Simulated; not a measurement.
**Run report: InSe, band-structure calculation**

InSe (slab, 4 atoms in the cell), computed with DFT PBE+D3(BJ), scalar-relativistic, plane waves, PAW, no spin polarisation.

The structure derives from a Materials Project entry. It belongs to a series of runs on one base structure; here: field of +0.10 V/A along the normal, atoms held. Figures and captions count atoms from 1; the log counts them from 0 in places.

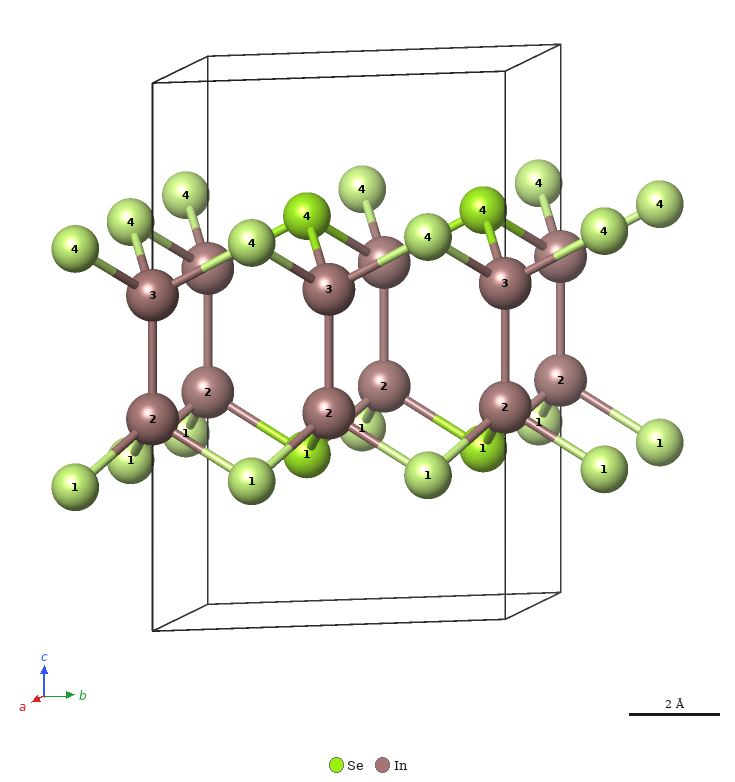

**Figure 1.** The structure (ball-and-stick view of the 1 × 2 repeat of the cell, with the vacuum cut short, seen slightly off an axis; neighbours outside the cell are drawn fainter; atoms are numbered from 1 in the order of the input). An atom can appear more than once, as a periodic image. Near neighbours in the periodic cell (some may lie outside the picture): Se has 3 In at 2.66 Å; In has 1 In at 2.79 Å and 3 Se at 2.66 Å.

### Input
```yaml
crystal:
  lattice:
    - [4.0266320647, 0.0, 0.0]
    - [-2.0133160324, 3.4871656597, 0.0]
    - [0.0, 0.0, 36.7225669509]
  atoms:
    - { symbol: Se, position: [0.3333333333, 0.6666666667, 0.4266735062] }
    - { symbol: In, position: [0.0, 0.0, 0.4619505908] }
    - { symbol: In, position: [0.0, 0.0, 0.5380494092] }
    - { symbol: Se, position: [0.3333333333, 0.6666666667, 0.5733264938] }
  periodic: [true, true, false]
basis:
  ecutwfc: 420
kpoints:
  mp_grid: { grid: [12, 12, 1] }
  band_path:
    path:
      - [0, 0, 0]
      - [0.5, 0, 0]
      - [0.3333333333333, 0.3333333333333, 0]
      - [0, 0, 0]
    npoints: 8
hamiltonian:
  xc: pbe
  dispersion: d3bj
scf:
  occupations: { method: gaussian, width: 0.02 }
output:
  forces: true
  stress: true
  eigenvalues: true
  write_density: true
  write_potential: true
  elf: true
  volumetric_format: npy
efield:
  axis: 3
  amplitude: 0.1
```

Machine: 2 threads of Intel Xeon @ 2.50GHz (Skylake/Cascade Lake), 32 GiB of memory available, shared host.

Launched with:
```bash
dft run input.yaml --threads 2 --pin off --max-ram 5120MiB --backend cpu --events-out ev --progress --plain --runs-dir out
```

### What the program printed
```
Engine: dft, x86_64-unknown-linux-gnu
Pseudopotentials: kind: paw
Pseudopotential: Se, paw, valence charge 16, recommended cutoff 420 eV (normal), Se.paw
Pseudopotential: In, paw, valence charge 13, recommended cutoff 420 eV (normal), In.paw
Functional definition: PBE
  parameter kappa = 0.804
  parameter beta = 0.06672455060314922
  exchange = pbe_x(kappa = kappa, mu = beta*pi^2/3)
  correlation = pbe_c(beta = beta)
Crystal: 4 atoms, lattice volume = 515.641 Å³
Basis set: ecut = 420 eV, 10107 PW (Γ), exchange–correlation on 54×54×500 points (8 copies of the dense FFT grid, shifted against one another)
Bands: 35, of which v1, the nominal top of the filled ones, is band 29 counted from 1 (28 counted from 0)
Symmetry: 6 space group operations
k-points: 19 of 144 (time reversal used)
Non-local potential: Se, projectors of the file, l = 0: 2, l = 1: 2, l = 2: 3, l = 3: 1
Non-local potential: In, projectors of the file, l = 0: 2, l = 1: 2, l = 2: 2, l = 3: 2
PAW form: soft (Blöchl's): semilocal exchange-correlation on the pseudo side does not see the compensation charge
PAW one-centre angular grid: Se, 590 points (default); XC on 64 Gauss nodes
PAW one-centre angular grid: In, 590 points (default); XC on 64 Gauss nodes
Initial density: superposition of atomic densities (neutral atoms: chi_scale 0, normalization atom, screened)
Initial wavefunctions: pseudopotential atomic-orbital guess
Functional: x = pbe(κ = 0.804, μ = 0.2195149727645171), c = pbe(β = 0.06672455060314922)
SCF iter   1: F=—  HF=-22137.286421 eV  |F-HF|=—  |Δ(HF+E_count)|=         —  Δρ=1.43e-2  dr2=2.00e0  ethr=3.10e-3  p=0.058 e·Å  V_vac-E_F(+/−)=6.29/5.07 eV  ⟨swp⟩=14.1  Hψ=3993  notcnv=0
efield: sawtooth ramp at fractional position 0.7772 (placed from the atoms, in the widest stretch of the axis that holds none; the zero of the levels goes with the place), width 0.4455; the density the first Hamiltonian is built on has a dipole p = 0.058 e·Å; `efield.dipole_correction` is off, so that where the cell repeats along the axis the dipole's images put a field D = 2.05e-2 V/Å through it; the planar-averaged density in the ramp window peaks in size at 8.6e-6 e/Å³
preconditioner: auto → Resta (q_TF=auto, 1.896 Å⁻¹)  ε∞=1.6  [insulator: Δε(μ)=1.717 eV  Ē_g=13.552 eV  σ=0.020 eV  W_gap=1.00  n_scr=64 (ndim 8)  ℏωp=10.1 eV  f_vac=0.749  D(μ)=0.00/eV (n_scr^D=0)  ε∞_Penn≈1.6  vacuum switching on, ρ_ref=1.3e-2 e/Å³]
SCF iter   2: F=—  HF=-22136.931167 eV  |F-HF|=—  |Δ(HF+E_count)|=   3.55e-1  Δρ=7.62e-3  dr2=8.05e-1  ethr=3.10e-3  p=0.052 e·Å  V_vac-E_F(+/−)=6.42/5.12 eV  ⟨swp⟩=4.4  Hψ=1372  notcnv=0  defer=24
SCF iter   3: F=—  HF=-22136.827833 eV  |F-HF|=—  |Δ(HF+E_count)|=   1.03e-1  Δρ=4.49e-3  dr2=1.56e-1  ethr=1.39e-3  p=0.064 e·Å  V_vac-E_F(+/−)=5.76/4.62 eV  ⟨swp⟩=3.6  Hψ=1151  notcnv=0  defer=22
SCF iter   4: F=—  HF=-22136.819106 eV  |F-HF|=—  |Δ(HF+E_count)|=   8.73e-3  Δρ=1.94e-3  dr2=5.45e-2  ethr=2.69e-4  p=0.038 e·Å  V_vac-E_F(+/−)=5.97/4.48 eV  ⟨swp⟩=3.4  Hψ=1117  notcnv=0  defer=22
SCF iter   5: F=—  HF=-22136.823883 eV  |F-HF|=—  |Δ(HF+E_count)|=   4.78e-3  Δρ=1.19e-3  dr2=9.46e-2  ethr=9.39e-5  p=0.088 e·Å  V_vac-E_F(+/−)=5.61/4.76 eV  ⟨swp⟩=4.4  Hψ=1068  notcnv=0  defer=22
SCF iter   6: F=—  HF=-22136.815927 eV  |F-HF|=—  |Δ(HF+E_count)|=   7.96e-3  Δρ=4.87e-4  dr2=1.28e-2  ethr=9.39e-5  p=0.067 e·Å  V_vac-E_F(+/−)=5.71/4.61 eV  ⟨swp⟩=2.9  Hψ=808  notcnv=0  defer=22
SCF iter   7: F=—  HF=-22136.815010 eV  |F-HF|=—  |Δ(HF+E_count)|=   9.16e-4  Δρ=1.20e-4  dr2=2.59e-4  ethr=2.20e-5  p=0.057 e·Å  V_vac-E_F(+/−)=5.76/4.53 eV  ⟨swp⟩=3.1  Hψ=945  notcnv=0  defer=22
SCF iter   8: F=—  HF=-22136.815052 eV  |F-HF|=—  |Δ(HF+E_count)|=   4.12e-5  Δρ=8.64e-5  dr2=5.99e-5  ethr=4.47e-7  p=0.056 e·Å  V_vac-E_F(+/−)=5.77/4.52 eV  ⟨swp⟩=3.3  Hψ=1461  notcnv=0  defer=22
SCF iter   9: F=—  HF=-22136.815055 eV  |F-HF|=—  |Δ(HF+E_count)|=   3.05e-6  Δρ=3.79e-5  dr2=8.93e-6  ethr=1.03e-7  p=0.056 e·Å  V_vac-E_F(+/−)=5.77/4.52 eV  ⟨swp⟩=2.7  Hψ=1330  notcnv=0  defer=22
SCF iter  10: F=—  HF=-22136.815053 eV  |F-HF|=—  |Δ(HF+E_count)|=   1.35e-6  Δρ=2.05e-5  dr2=3.38e-6  ethr=1.54e-8  p=0.057 e·Å  V_vac-E_F(+/−)=5.77/4.53 eV  ⟨swp⟩=2.9  Hψ=1191  notcnv=0  defer=22
SCF iter  11: F=—  HF=-22136.815052 eV  |F-HF|=—  |Δ(HF+E_count)|=   1.67e-6  Δρ=5.22e-6  dr2=3.56e-7  ethr=5.83e-9  p=0.057 e·Å  V_vac-E_F(+/−)=5.77/4.52 eV  ⟨swp⟩=2.6  Hψ=1311  notcnv=0  defer=22
SCF iter  12: F=-22136.815052 eV  HF=-22136.815052 eV  |F-HF|=7.99e-8  |Δ(HF+E_count)|=   8.32e-8  Δρ=1.92e-6  dr2=9.34e-8  ethr=1.72e-10  p=0.056 e·Å  V_vac-E_F(+/−)=5.77/4.52 eV  ⟨swp⟩=25.9  Hψ=6474  notcnv=0
SCF 1 converged in 12 iterations: F = -22136.815052 eV  dr2 = 9.34e-8
  Residual-converged pass: ⟨swp⟩=1.0  Hψ=741  notcnv=0  max |occ|·‖R‖ = 7.0e-9 eV (tolerance 1.0e-8 eV)  dr2=9.34e-8  dr2_onsite=1.64e-9  max |Δocc| = 0.0e0
  greatest PAW one-centre occupation: 1.000 electrons in one spin orbital (limit 2), on the Se atom at site 3 (counted from 0), in its partial waves of l = 2
```

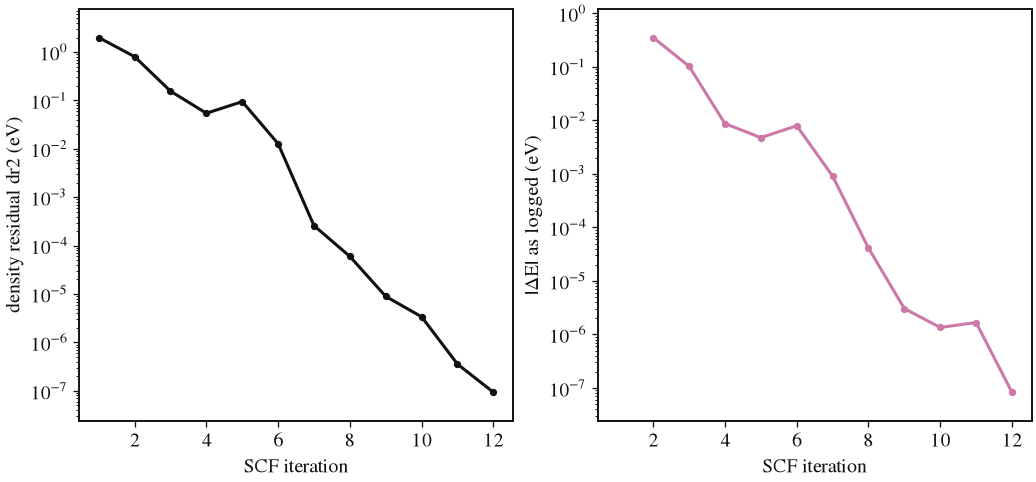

**Figure 2.** Convergence of the self-consistent field: density residual dr2 and size of the energy change against the SCF iteration. The residual falls almost steadily, with no more than small rises.

```
NSCF: frozen V_eff on 25 k-points
efield: sawtooth ramp at fractional position 0.7772 (kept from the solve that this one continues, or follows in the run), width 0.4455; the density the first Hamiltonian is built on has a dipole p = 0.056 e·Å; `efield.dipole_correction` is off, so that where the cell repeats along the axis the dipole's images put a field D = 1.98e-2 V/Å through it; the planar-averaged density in the ramp window peaks in size at 8.0e-6 e/Å³
WARN: The output density's exchange-correlation potential varies sharply where the density is thin. Do not read a vacuum level from v_tot or v_xc, or from such a field of the output density. On a cell that repeats whose density bears no net charge and no dipole along the vacuum's axis use v_es (v_loc + v_h of the components); under efield.dipole_correction with no amplitude use v_es + v_field, which holds any external_charges[].barrier, or the levels of the report's work_function block, which leave it out; under a non-zero efield.amplitude the vacuum is tilted and has no level; on a cell that repeats and bears such a dipole with no correction it is tilted too, and efield.dipole_correction with no amplitude gives each side of its ramp a level where efield: is served; in a cell that repeats whose density bears a net charge (total_charge, or a fill off its count) it is curved and has none; of a slab under crystal.periodic whose density bears no net charge use v_es, which has a level on each side, short of where the two are joined; of another it falls or rises all the way out and has none; of a slab beside external_charges read slab_vacuum_level instead, which it has where they leave it neutral. The grid or the basis barely resolves most such structure, and the values can differ between equally converged runs; as a rule a tighter scf.convergence.dr2_threshold does not remove it. Where the density itself ripples (under the LDA too) a higher basis.ecutwfc lessens it. The files hold the spikes' plane waves up to the density's cutoff. Files: v_tot_of_output_density and the like, and their columns of v_z.tsv (output.write_potential); v_xc_of_output_density and the like, and their columns of v_comp_z.tsv (output.write_potential_components). Measured: with its Gaussian average of σ = 0.25 Å subtracted twice, the exchange-correlation potential is over 0.1 eV at 3 of the grid points where the equally averaged density (valence and model cores) is under 1e-3 e/Å³, and 0.176 eV at the most among them, at an averaged density of 6.5e-10 e/Å³. See output.write_potential in the manual, Limitations
SCF converged after 12 iterations
Free energy (F): -22136.815052 eV
Harris-Foulkes:  -22136.815052 eV  (|F-HF|=7.99e-8)
Internal energy: -22136.815052 eV  (E = F + TS)
E sigma→0 (E₀):  -22136.815052 eV
Fermi energy:    -5.178388 eV
Dipole field:    D = 0.019774 V/Å  (p = 0.056349 e·Å, saw-weighted)
Work function:   not extracted (applied field tilts the vacuum); planar V_es + V_field profile in the machine report
Levels:          The Fermi level and band energies are counted from a zero that moves with the ramp; work functions are not
--- Per-component energies (eV) ---
  E_band       = -1634.667243
  E_kinetic    = 721.803915
  E_local      = -150697.056179  (includes V_loc(G=0)·N_el)
  E_nonlocal   = -457.050045
  E_hartree    = 74680.394581
  E_xc         = -638.186448
  E_vxc        = -393.747095  (∫ρ·V_xc dr)
  E_paw        = -12132.832044  (= ΣΔE_a)
  E_vpaw       = -169.435325  (= ΣTr[D̂ρ^β])
  E_aug_tail   = -0.001150  (compensation charges beyond the density's cutoff)
  E_efield     = -0.005635  (sawtooth field / dipole correction)
  E_vefield    = -0.005635  (∫n·V_field dr)
  E_ewald      = 66387.003808
  E_disp       = -0.885855  (pairwise vdW)
  E_smearing   = -0.000000  (= −TS)
  E_closure    = -0.000000  (closes the sum)
  Σ components = -22136.815052   (vs F -22136.815052, Δ=0.00e0)
--- Forces (eV/Å), atoms counted from 1 ---
  atom   1  Se     0.00000000     0.00000000    -0.01722006
  atom   2  In     0.00000000    -0.00000000     0.01661001
  atom   3  In     0.00000000    -0.00000000     0.01717361
  atom   4  Se     0.00000000     0.00000000    -0.01653356
  max |Σ_I F_I| component: 3.00e-5 eV/Å
--- 2D stress c σ (N/m, compression-positive) ---
        0.001692       0.000000       0.000000
       -0.000000       0.001692       0.000000
        0.000000       0.000000       0.000000
  P = ½ c Tr σ = 0.0017 N/m
--- Band table (eV; the first three rows and the last of 19) ---
  k-point 0: bands = ["-52.6395", "-52.6395", "-52.6138", "-52.6138", "-52.6105", "-52.6105", "-52.5996", "-52.5855", "-52.5855", "-52.5749", "-20.0020", "-19.8178", "-19.8178", "-19.7378", "-19.7378", "-19.7228", "-19.7228", "-19.5502", "-19.5502", "-19.5187", "-18.4987", "-18.3641", "-11.3332", "-9.0277", "-6.4437", "-6.4437", "-6.3623", "-6.3623", "-6.0650", "-4.3640", "-3.1459", "-0.9116", "-0.9116", "-0.6698", "-0.1518"]
  k-point 1: bands = ["-52.6395", "-52.6395", "-52.6138", "-52.6138", "-52.6105", "-52.6105", "-52.5996", "-52.5855", "-52.5855", "-52.5749", "-20.0014", "-19.8415", "-19.8167", "-19.7603", "-19.7337", "-19.7282", "-19.7188", "-19.5705", "-19.5508", "-19.4920", "-18.4286", "-18.2976", "-11.2966", "-9.0467", "-6.8577", "-6.7594", "-6.5294", "-6.4389", "-6.0166", "-3.9964", "-2.7631", "-1.3269", "-0.8433", "-0.5890", "-0.1353"]
  k-point 2: bands = ["-52.6395", "-52.6395", "-52.6138", "-52.6137", "-52.6105", "-52.6105", "-52.5995", "-52.5855", "-52.5855", "-52.5748", "-20.0033", "-19.8944", "-19.8221", "-19.8147", "-19.7342", "-19.7222", "-19.7069", "-19.5889", "-19.5525", "-19.4582", "-18.2388", "-18.1167", "-11.2095", "-9.1768", "-7.6188", "-7.3852", "-6.7477", "-6.6346", "-5.9961", "-3.4508", "-2.4813", "-1.5779", "-0.7109", "-0.6934", "-0.2838"]
  k-point 18: bands = ["-52.6394", "-52.6394", "-52.6136", "-52.6136", "-52.6105", "-52.6105", "-52.5994", "-52.5855", "-52.5855", "-52.5747", "-20.1103", "-20.0125", "-19.9443", "-19.8379", "-19.7268", "-19.6936", "-19.6719", "-19.5850", "-19.5832", "-19.3837", "-17.2326", "-17.1627", "-11.3489", "-10.5587", "-9.0364", "-8.7206", "-7.7105", "-7.2511", "-7.0619", "-3.4201", "-2.8841", "-1.9476", "-0.9411", "0.4266", "1.4773"]
```

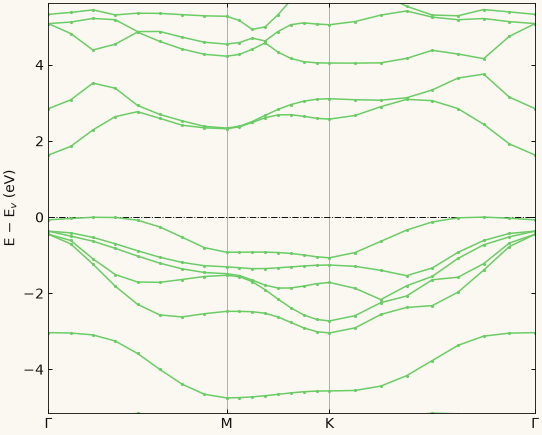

**Figure 3.** Band structure along Γ–M–K–Γ, with energies from the valence-band top. There is a gap of 1.63 eV on this path, indirect, from between K and Γ to Γ.

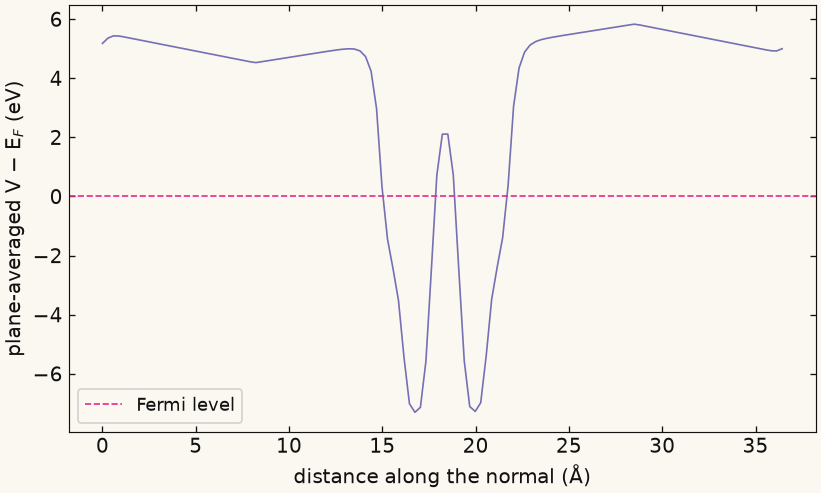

**Figure 4.** Plane average of the electrostatic potential energy of an electron across the cell, from the Fermi level.

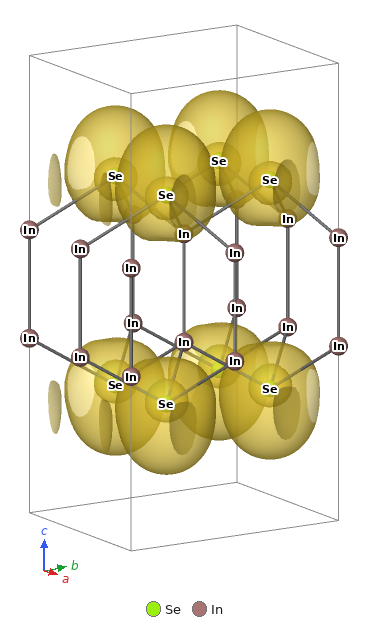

**Figure 5.** Isosurface of the ELF at 0.65 (yellow), seen slightly off an axis. Only the valence region is drawn (cores and ρ < 0.01 e/Å³ removed). Sticks mark near contacts. Profiles from the grid: In–Se (2.66 Å): the ELF is about 0.50 at the midpoint. In–In (2.79 Å): the ELF is about 0.55 at the midpoint. In a PAW calculation such maps are meaningful between the atoms, not at the nuclei.

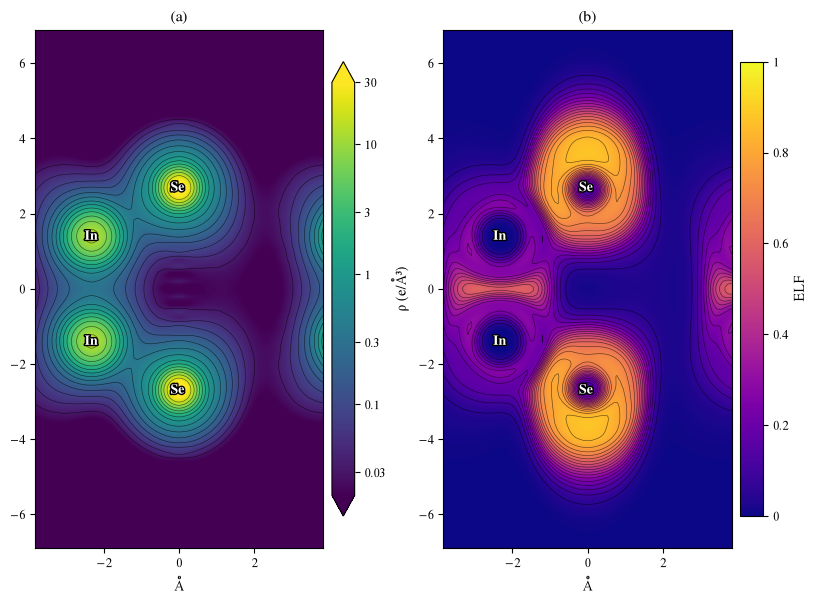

**Figure 6.** (a) valence charge density (pseudo); (b) ELF on the (110) plane of the calculation cell, a cut from vacuum to vacuum. Atoms in the plane: Se and In. In–Se (2.66 Å): the density is about 0.39 e/Å³ at the midpoint; the ELF is about 0.50 at the midpoint. In–In (2.79 Å): ρ at the midpoint is about 0.34 e/Å³; the ELF is about 0.55 at the midpoint. The density dies away to nearly zero in the vacuum.

### Key numbers

- outcome: converged
- electrons treated: 58
- free energy: −22136.8151 eV
- Fermi energy: −5.178 eV
- gap on the k-point mesh: 1.63 eV
- gap on the band path: 1.63 eV
- largest force (length of the vector): 0.017 eV/Å
- wall time: 33 s (CPU time 64 s)
- peak memory: 0.84 GiB

### Remarks

Warnings of the run: the exchange-correlation potential is rough where the density is thin.
